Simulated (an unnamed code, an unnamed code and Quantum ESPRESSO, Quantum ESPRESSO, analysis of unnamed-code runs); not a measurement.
**Al_N in AlN (P6_3mc): one cell, two programs (unnamed code and Quantum ESPRESSO)**

Aim: the levels of Al_N in AlN (P6_3mc) from two independent programs, on the same model: a cell of 72 host atoms with 1 N taken out and 1 Al put in. One script applies the same correction to both.

Calculated with the unnamed code and Quantum ESPRESSO; two programs on one cell.

**1. Starting point**

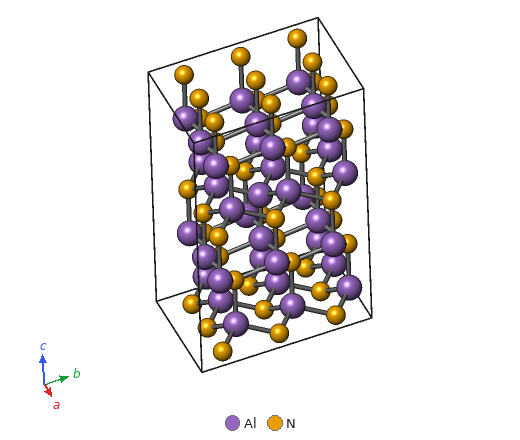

The cell as given, slightly off an axis (aluminium purple, nitrogen orange). Some periodic images of atoms are drawn too.

The cell holds 72 atoms: 37 Al and 35 N. Its edges and angles: a = 9.345 Å, b = 9.345 Å, c = 9.978 Å, α = 90.0°, β = 90.0°, γ = 120.0°. It derives from AlN (space group P6_3mc). Nearest the centre at fractional (0.556, 0.444, 0.440): Al35 at 0.00 Å, Al26 at 1.89 Å, Al58 at 1.89 Å, Al34 at 1.89 Å, Al33 at 1.90 Å, N32 at 3.08 Å, N28 at 3.08 Å, N64 at 3.08 Å.

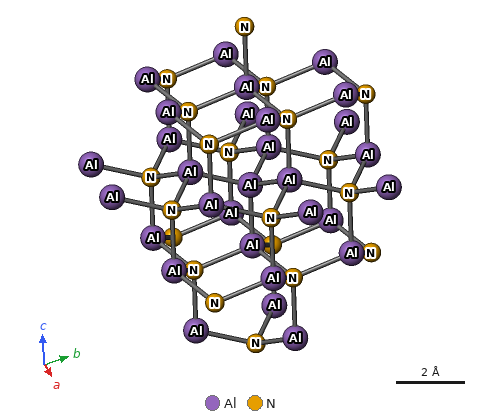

The atoms within 5 Å of the centre.

As a file:

```
CELL_PARAMETERS angstrom
9.34497 0.00000 0.00000
-4.67248 8.09298 0.00000
0.00000 0.00000 9.97783
ATOMIC_POSITIONS crystal
Al 0.22222 0.11111 0.24956
Al 0.11111 0.22222 0.49956
N 0.22222 0.11111 0.44044
N 0.11111 0.22222 0.19044
Al 0.22222 0.11111 0.74956
Al 0.11111 0.22222 0.99956
N 0.22222 0.11111 0.94044
N 0.11111 0.22222 0.69044
Al 0.22222 0.44444 0.24956
Al 0.11111 0.55556 0.49956
N 0.22222 0.44444 0.44044
N 0.11111 0.55556 0.19044
Al 0.22222 0.44444 0.74956
Al 0.11111 0.55556 0.99956
N 0.22222 0.44444 0.94044
N 0.11111 0.55556 0.69044
Al 0.22222 0.77778 0.24956
Al 0.11111 0.88889 0.49956
N 0.22222 0.77778 0.44044
N 0.11111 0.88889 0.19044
Al 0.22222 0.77778 0.74956
Al 0.11111 0.88889 0.99956
N 0.22222 0.77778 0.94044
N 0.11111 0.88889 0.69044
Al 0.55556 0.11111 0.24956
Al 0.44444 0.22222 0.49956
N 0.55556 0.11111 0.44044
N 0.44444 0.22222 0.19044
Al 0.55556 0.11111 0.74956
Al 0.44444 0.22222 0.99956
N 0.55556 0.11111 0.94044
N 0.44444 0.22222 0.69044
Al 0.55556 0.44444 0.24956
Al 0.44444 0.55556 0.49956
Al 0.55556 0.44444 0.44044
N 0.44444 0.55556 0.19044
Al 0.55556 0.44444 0.74956
Al 0.44444 0.55556 0.99956
N 0.55556 0.44444 0.94044
N 0.44444 0.55556 0.69044
Al 0.55556 0.77778 0.24956
Al 0.44444 0.88889 0.49956
N 0.55556 0.77778 0.44044
N 0.44444 0.88889 0.19044
Al 0.55556 0.77778 0.74956
Al 0.44444 0.88889 0.99956
N 0.55556 0.77778 0.94044
N 0.44444 0.88889 0.69044
Al 0.88889 0.11111 0.24956
Al 0.77778 0.22222 0.49956
N 0.88889 0.11111 0.44044
N 0.77778 0.22222 0.19044
Al 0.88889 0.11111 0.74956
Al 0.77778 0.22222 0.99956
N 0.88889 0.11111 0.94044
N 0.77778 0.22222 0.69044
Al 0.88889 0.44444 0.24956
Al 0.77778 0.55556 0.49956
N 0.88889 0.44444 0.44044
N 0.77778 0.55556 0.19044
Al 0.88889 0.44444 0.74956
Al 0.77778 0.55556 0.99956
N 0.88889 0.44444 0.94044
N 0.77778 0.55556 0.69044
Al 0.88889 0.77778 0.24956
Al 0.77778 0.88889 0.49956
N 0.88889 0.77778 0.44044
N 0.77778 0.88889 0.19044
Al 0.88889 0.77778 0.74956
Al 0.77778 0.88889 0.99956
N 0.88889 0.77778 0.94044
N 0.77778 0.88889 0.69044
```

Known beforehand: the electronic dielectric constant, (4.51, 4.51, 4.73) along x, y and z, and the static one, (8.19, 8.19, 9.69) along x, y and z, from a response run on this crystal (DFPT, PBEsol, ph.x of Quantum ESPRESSO) at that run's own cell.

The cell's shortest repeat is 9.3 Å.

**2. The unnamed code: the charge states**

Each charge needs its own total energy at its own relaxed structure. The first state starts from small random displacements of the atoms near the defect, and the others from the structure of a charge already relaxed. A uniform background keeps charged cells neutral.

Method: plane-wave PAW DFT, PBEsol. One state in full; the table below says how the others differ.

The input, input.yaml:

```yaml
crystal:
  lattice:
    - [9.3449670082, 8.62e-08, 0.0]
    - [-4.6724835787, 8.0929787835, 0.0]
    - [0.0, 0.0, 9.9778324024]
  atoms:
    - { symbol: Al, position: [0.2222222222, 0.1111111111, 0.249560765] }
    - { symbol: Al, position: [0.1111111111, 0.2222222222, 0.499560765] }
    - { symbol: "N", position: [0.2276550402, 0.1146757909, 0.4426892277] }
    - { symbol: "N", position: [0.1111111111, 0.2222222222, 0.190439235] }
    - { symbol: Al, position: [0.2222222222, 0.1111111111, 0.749560765] }
    - { symbol: Al, position: [0.1111111111, 0.2222222222, 0.999560765] }
    - { symbol: "N", position: [0.2222222222, 0.1111111111, 0.940439235] }
    - { symbol: "N", position: [0.1111111111, 0.2222222222, 0.690439235] }
    - { symbol: Al, position: [0.2222222222, 0.4444444444, 0.249560765] }
    - { symbol: Al, position: [0.1111111111, 0.5555555556, 0.499560765] }
    - { symbol: "N", position: [0.2284000582, 0.4475169397, 0.4404910075] }
    - { symbol: "N", position: [0.1111111111, 0.5555555556, 0.190439235] }
    - { symbol: Al, position: [0.2222222222, 0.4444444444, 0.749560765] }
    - { symbol: Al, position: [0.1111111111, 0.5555555556, 0.999560765] }
    - { symbol: "N", position: [0.2222222222, 0.4444444444, 0.940439235] }
    - { symbol: "N", position: [0.1111111111, 0.5555555556, 0.690439235] }
    - { symbol: Al, position: [0.2222222222, 0.7777777778, 0.249560765] }
    - { symbol: Al, position: [0.1111111111, 0.8888888889, 0.499560765] }
    - { symbol: "N", position: [0.2222222222, 0.7777777778, 0.440439235] }
    - { symbol: "N", position: [0.1111111111, 0.8888888889, 0.190439235] }
    - { symbol: Al, position: [0.2222222222, 0.7777777778, 0.749560765] }
    - { symbol: Al, position: [0.1111111111, 0.8888888889, 0.999560765] }
    - { symbol: "N", position: [0.2222222222, 0.7777777778, 0.940439235] }
    - { symbol: "N", position: [0.1111111111, 0.8888888889, 0.690439235] }
    - { symbol: Al, position: [0.5555555556, 0.1111111111, 0.249560765] }
    - { symbol: Al, position: [0.4453269669, 0.2255798338, 0.503700622] }
    - { symbol: "N", position: [0.5525579055, 0.1077986003, 0.4364001531] }
    - { symbol: "N", position: [0.4422908034, 0.2245717757, 0.1870096767] }
    - { symbol: Al, position: [0.5555555556, 0.1111111111, 0.749560765] }
    - { symbol: Al, position: [0.4444444444, 0.2222222222, 0.999560765] }
    - { symbol: "N", position: [0.5555555556, 0.1111111111, 0.940439235] }
    - { symbol: "N", position: [0.4500122783, 0.2259717215, 0.688464723] }
    - { symbol: Al, position: [0.555314676, 0.4421399274, 0.2541311885] }
    - { symbol: Al, position: [0.4425964907, 0.5596963102, 0.5001640109] }
    - { symbol: Al, position: [0.5609027811, 0.4496302494, 0.4395647331] }
    - { symbol: "N", position: [0.4455935821, 0.5521233696, 0.1872517078] }
    - { symbol: Al, position: [0.5503357216, 0.4446538609, 0.7500233285] }
    - { symbol: Al, position: [0.4444444444, 0.5555555556, 0.999560765] }
    - { symbol: "N", position: [0.5555555556, 0.4444444444, 0.940439235] }
    - { symbol: "N", position: [0.4424804621, 0.5497000829, 0.6917583829] }
    - { symbol: Al, position: [0.5555555556, 0.7777777778, 0.249560765] }
    - { symbol: Al, position: [0.4444444444, 0.8888888889, 0.499560765] }
    - { symbol: "N", position: [0.5578916713, 0.7827126631, 0.4434516677] }
    - { symbol: "N", position: [0.4444444444, 0.8888888889, 0.190439235] }
    - { symbol: Al, position: [0.5555555556, 0.7777777778, 0.749560765] }
    - { symbol: Al, position: [0.4444444444, 0.8888888889, 0.999560765] }
    - { symbol: "N", position: [0.5555555556, 0.7777777778, 0.940439235] }
    - { symbol: "N", position: [0.4444444444, 0.8888888889, 0.690439235] }
    - { symbol: Al, position: [0.8888888889, 0.1111111111, 0.249560765] }
    - { symbol: Al, position: [0.7777777778, 0.2222222222, 0.499560765] }
    - { symbol: "N", position: [0.8888888889, 0.1111111111, 0.440439235] }
    - { symbol: "N", position: [0.7777777778, 0.2222222222, 0.190439235] }
    - { symbol: Al, position: [0.8888888889, 0.1111111111, 0.749560765] }
    - { symbol: Al, position: [0.7777777778, 0.2222222222, 0.999560765] }
    - { symbol: "N", position: [0.8888888889, 0.1111111111, 0.940439235] }
    - { symbol: "N", position: [0.7777777778, 0.2222222222, 0.690439235] }
    - { symbol: Al, position: [0.8888888889, 0.4444444444, 0.249560765] }
    - { symbol: Al, position: [0.7800637501, 0.5539501141, 0.5034398573] }
    - { symbol: "N", position: [0.8846025181, 0.4387602533, 0.4390160399] }
    - { symbol: "N", position: [0.7819858662, 0.5615000481, 0.1897152705] }
    - { symbol: Al, position: [0.8888888889, 0.4444444444, 0.749560765] }
    - { symbol: Al, position: [0.7777777778, 0.5555555556, 0.999560765] }
    - { symbol: "N", position: [0.8888888889, 0.4444444444, 0.940439235] }
    - { symbol: "N", position: [0.7726170662, 0.5534758756, 0.6877244361] }
    - { symbol: Al, position: [0.8888888889, 0.7777777778, 0.249560765] }
    - { symbol: Al, position: [0.7777777778, 0.8888888889, 0.499560765] }
    - { symbol: "N", position: [0.8834394898, 0.7726559065, 0.4397082442] }
    - { symbol: "N", position: [0.7777777778, 0.8888888889, 0.190439235] }
    - { symbol: Al, position: [0.8888888889, 0.7777777778, 0.749560765] }
    - { symbol: Al, position: [0.7777777778, 0.8888888889, 0.999560765] }
    - { symbol: "N", position: [0.8888888889, 0.7777777778, 0.940439235] }
    - { symbol: "N", position: [0.7777777778, 0.8888888889, 0.690439235] }
total_charge: -2
basis:
  ecutwfc: 420
  xc_grid: 2
hamiltonian:
  xc: pbesol
  pseudopotentials: { kind: paw, paw: { folder: soft_1 }, xc_functional: pbe }
kpoints:
  mp_grid: { grid: [1, 1, 1], shift: [0.25, 0.25, 0.25] }
scf:
  occupations: { method: fixed }
  max_iter: 100
output:
  forces: true
  eigenvalues: unsolved
  write_density: true
  write_potential: true
  volumetric_format: npy
relax:
  f_tol: 0.02
  max_steps: 70
```

Started as:

```sh
$ dft run input.yaml --threads 4 --pin off --max-ram 16015MiB --backend cpu --events-out ev --progress --plain --runs-dir out
```

Numbers of over 12 decimals in the logs are rounded to 6 here.

What it wrote:

```text
[... repeated set-up lines and file paths are left out, and long positions are rounded to six places ...]
settings of this run that can trade accuracy for cost: output.eigenvalues: unsolved. Do not mix this run's numbers with those of runs without the same settings; the input reference describes each key
The last accepted step is kept in <dir> (removed where the run ends without a failure and the disk answers)
Engine: dft, aarch64-unknown-linux-gnu
Pseudopotentials: kind: paw
Pseudopotential: Al, paw, valence charge 3, recommended cutoff 420 eV (normal), soft_1/Al.paw
Pseudopotential: N, paw, valence charge 5, recommended cutoff 420 eV (normal), soft_1/N.paw
Functional definition: PBEsol
  exchange = pbesol_x
  correlation = pbesol_c
Crystal: 72 atoms, lattice volume = 754.610 Å³
Basis set: ecut = 420 eV, 14781 PW (Γ), exchange–correlation on 128×128×144 points (8 copies of the dense FFT grid, shifted against one another)
[...]
atoms:
    - { symbol: Al, position: [0.226816, 0.113072, 0.252316] }
    - { symbol: Al, position: [0.115424, 0.224431, 0.499927] }
[...]
- { symbol: N, position: [0.213076, 0.446302, 0.442344] }
[...]
- { symbol: Al, position: [0.429731, 0.192552, 0.511832] }
[...]
- { symbol: N, position: [0.438549, 0.210023, 0.705319] }
    - { symbol: Al, position: [0.555897, 0.444402, 0.179507] }
    - { symbol: Al, position: [0.429713, 0.570472, 0.511570] }
    - { symbol: Al, position: [0.555067, 0.444229, 0.414497] }
[...]
- { symbol: N, position: [0.438693, 0.561337, 0.704919] }
    [... 17 atoms left out ...]
    - { symbol: Al, position: [0.807120, 0.570276, 0.511421] }
    [... 5 atoms left out ...]
    - { symbol: N, position: [0.789974, 0.561569, 0.705025] }
    [... 2 atoms left out ...]
    - { symbol: N, position: [0.898767, 0.786664, 0.442109] }
    [... 5 atoms left out ...]
settings of this run that can trade accuracy for cost: output.eigenvalues: unsolved. Do not mix this run's numbers with those of runs without the same settings; the input reference describes each key
[key lines of the parts left out:]
SCF converged after 4 iterations
Free energy (F): -32730.316339 eV
Fermi energy:    9.908552 eV
```

Wall time 2 min (4 threads of Arm Neoverse V1, shared host); peak memory 1.1 GiB.

The runs, on 4 threads of Arm Neoverse V1, shared host:

```
charge  moment held (μB)                k-points   occupations        outcome  force calls  largest force component (eV/Å)     time
    −2           no spin  one point at (¼, ¼, ¼)         fixed      converged           17                          0.0019    2 min
    +2           no spin  one point at (¼, ¼, ¼)         fixed  not converged            -                               -     39 s
    +2           no spin  one point at (¼, ¼, ¼)  0.01 eV wide      converged           19                           0.016  2.4 min
     0           no spin  one point at (¼, ¼, ¼)         fixed  not converged            -                               -     36 s
     0           no spin  one point at (¼, ¼, ¼)  0.01 eV wide      converged           18                           0.018  2.3 min
    −1                 1  one point at (¼, ¼, ¼)         fixed      converged            7                           0.018    2 min
    +1                 1  one point at (¼, ¼, ¼)         fixed      converged           11                           0.010  4.6 min
```

(Part 1 of 2 ends here.)

[Logs are printed without paths, hosts, clocks, repeated set-up lines and the standing remarks that a program may print on its own settings, such as how far it seeks lower states.]

[Hosts, paths, dates, database ids (printed as entryN), source tags and the programs' standing remarks are cut or masked in the printed files.]

[Where a table of states has a column of steps, it counts the stored structures, which are thinned; the runs took as many ionic steps or more.]

[For some hosts the program warned that the k-mesh of the response run may be too coarse for force constants and the static dielectric constant; such warnings are not shown here.]

[This study's Quantum ESPRESSO runs used version 7.5.]
